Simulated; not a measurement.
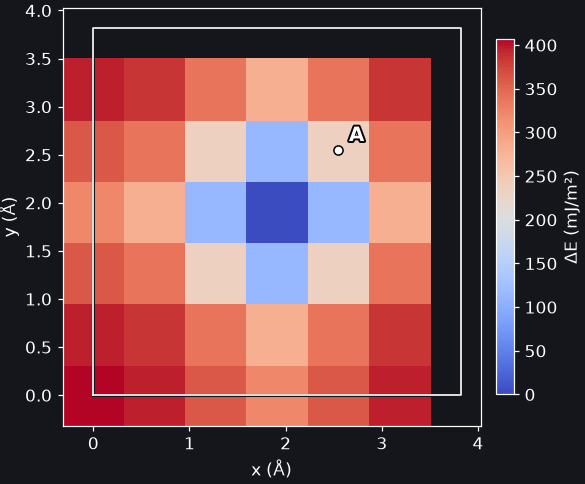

A bilayer of two SnO sheets, the upper one turned by 180 degrees about the normal (8 atoms in the cell). 
- The upper layer of a bilayer is slid over the lower one; relaxed at each slide: the heights of all atoms; the origin of the map has Sn5 above Sn4.
- Places are given modulo a cell vector. The map is drawn in real space over the plane of the slide.
- The scan uses a 6 × 6 grid; 10 points were computed and 26 follow by symmetry.
- All energies are given in mJ/m² relative to the lowest grid point.
- The relaxed layer distance jumps between some neighbouring points.
- These are results of an electronic-structure code, DFT PBE+D3(BJ), scalar-relativistic, plane waves, PAW, not measurements. Settings: cutoff 420 eV, k-mesh 7×7×1, gaussian smearing 0.05 eV, no spin polarisation.

The picture shows one coloured cell a grid point, the outline of one cell of the plane, the point A.

Which way does the force act at A, and how strong is it?

Answer. A, at (4/6, 4/6) of the cell vectors, is not a stationary point. The computed force is 0.34 eV/Å in the plane, pointing down and left in the picture (components −0.24 and −0.24 eV/Å, for the cell of 14.59 Å², or 380 mJ/m² for each Å).

PAW datasets: the set soft_1.

Time and hardware: the run behind this (8 atoms in its input) took 20 min on one thread of Arm Neoverse V2. Launch command: `dft run input.yaml --threads 1 --pin off --max-ram 3072MiB --backend cpu --events-out ev --progress --plain --runs-dir out`. The host was shared with other jobs. The program was a development build.
